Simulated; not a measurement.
# MoC (triplet): trial inputs and their diagnosis at distance Mo1–C2 = 1.654 Å

2 inputs are run for MoC (triplet) as typed; the log has to tell whether the result can be used and what must change.

Computed with an electronic-structure code, Gaussian basis. Level: the settings change from run to run.

34 further runs of the same task are left out: 9 for a known fault of the program, 20 that didn't finish, 5 set aside as unsound or not needed.

**1. The system**

The geometry derives from a PBE0/def2-TZVP stationary point (not a proven minimum). One bond is set to the value named and the two fragments are kept rigid. No spin-orbit coupling is included. Elements past krypton take def2 core potentials.

2 atoms, charge 0, spin multiplicity 3.

Atoms are counted from 1 here; the program's logs count them from 0.

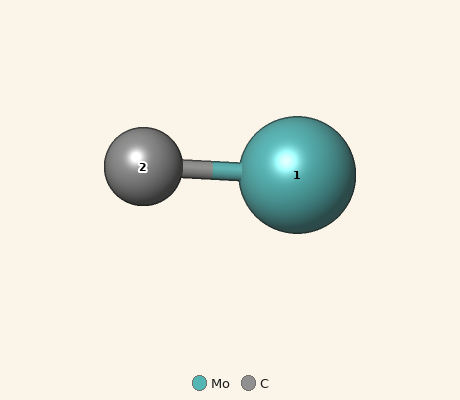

The geometry (molybdenum teal, carbon grey); atoms are numbered from 1 in the order of the file.

Coordinates:

| atom | x (Å) | y (Å) | z (Å) |
| --- | --- | --- | --- |
| Mo1 | 0.0000 | 0.0000 | 0.0000 |
| C2 | 0.0000 | 0.0000 | 1.6536 |

**2. Try 1**

Input file in.yaml:

```yaml
crystal:
  periodic: [false, false, false]
  atoms:
    - {symbol: Mo, position_ang: [0.000000, 0.000000, 0.000000]}
    - {symbol: C, position_ang: [0.000000, 0.000000, 1.653600]}
basis:
  gaussian: {orbitals: def2-SVP, point_charges: [{charge: -0.50, position_ang: [4.978, 0.890, 0.343]}]}
magnetization: {spin_polarized: false, initial_magnetization: 2}
correlation: {method: CCSDT(Q), electrons: outside_noble_gas}
accuracy: high
output: {forces: true}
```

On the command line:

```sh
dft run in.yaml --threads 1 --pin off --events-out ev --progress --plain --max-ram 2393MiB
```

Standard output:

```text
Error: YAML parse error: error: line 9 column 23: unknown variant `CCSDT(Q)`, expected one of mp2, rpa, ccsd, ccsd_t, bccd, bccd_t, ccsdt, ccsdt_q, ccsdt_q_b, ccsdtq, fci, sc_nevpt2, fic_nevpt4_sd, fic_mrcisd_q, fic_mrcisd_q_relaxed
  --> <input>:9:23
   |
 7 |   gaussian: {orbitals: def2-SVP, point_charges: [{charge: -0.50, position_ang: [4.978, …
 8 | magnetization: {spin_polarized: false, initial_magnetization: 2}
 9 | correlation: {method: CCSDT(Q), electrons: outside_noble_gas}
   |                       ^ unknown variant `CCSDT(Q)`, expected one of mp2, rpa, ccsd, ccsd_t, bccd, bccd_t, ccsdt, ccsdt_q, ccsdt_q_b, ccsdtq, fci, sc_nevpt2, fic_nevpt4_sd, fic_mrcisd_q, fic_mrcisd_q_relaxed
10 | accuracy: high
11 | output: {forces: true}
   |
```

Wall time 0.03 s (1 thread of Arm Neoverse V1, shared host).

**Diagnosis.** The run was refused. The method's name isn't one that the program knows. Cure: name one from the list in the message.

**3. Try 2**

Input file in.yaml:

```yaml
crystal:
  periodic: [false, false, false]
  atoms:
    - {symbol: Mo, position_ang: [0.000000, 0.000000, 0.000000]}
    - {symbol: C, position_ang: [0.000000, 0.000000, 1.653600]}
basis:
  gaussian: {orbitals: def2-SVPD}
magnetization: {spin_polarized: false, initial_magnetization: 2}
correlation: {active_space: {ras: {orbitals: [8, 2, 43], electrons: 15, max_holes: 2, max_particles: 2}, fixed_orbitals: true}}
```

The command is unchanged.

Standard output:

```text
Functional definition: HF
  name "HF"
  cite "Fock, Z. Phys. 61, 126 (1930) doi:10.1007/BF01340294"
  parent pbe
  exchange = exact_x
  correlation = 0
531 factors; integrals over basis functions are off by at most 1.0e-3 eV
mean field evaluation 1: about -2856.8212 eV, gradient 4.1e1 eV
mean field evaluation 2: about -2856.9269 eV, gradient 4.1e1 eV
mean field evaluation 4: about -2861.0721 eV, gradient 5.3e0 eV
mean field evaluation 8: about -2861.2155 eV, gradient 6.5e-1 eV
mean field evaluation 16: about -2861.2235 eV, gradient 2.5e-6 eV
mean field evaluation 32: about -2859.6577 eV, gradient 1.7e0 eV
mean field evaluation 64: about -2859.7028 eV, gradient 1.2e0 eV
mean field evaluation 96: about -2861.3913 eV, gradient 6.8e-1 eV
mean field evaluation 128: about -2852.1931 eV, gradient 3.4e1 eV
mean field evaluation 160: about -2859.2979 eV, gradient 1.9e0 eV
mean field evaluation 192: about -2856.2904 eV, gradient 2.3e1 eV
mean field evaluation 224: about -2857.8876 eV, gradient 1.2e0 eV
mean field -2861.40718985 eV, -105.1547746955 hartree, gradient 3.0e-6 eV, S^2 2.000000; 15 other end points of the search recorded, 0 dependent functions left out
reference -2861.40718985 eV, -105.1547746955 hartree; 11, 9 occupied and 43, 45 virtual orbitals, 531 factors
Error: 15 electrons in 53 orbitals form no window around the highest filled level of the reference
```

It took 2.6 s on 1 thread of Arm Neoverse V1, shared host.

Diagnosis: The run stopped with an error. The electron count of the restricted space is wrong. Cure: count the correlated electrons again.

**4. Summary**

| try | level | ended | cause | time |
| --- | --- | --- | --- | --- |
| 1 | 'CCSDT(Q)'/def2-SVP | refused | the method's name isn't one that the program knows | 0.03 s |
| 2 | CISD/def2-SVPD | stopped by an error | the electron count of the restricted space is wrong | 2.6 s |

1 refused, 1 stopped by an error.
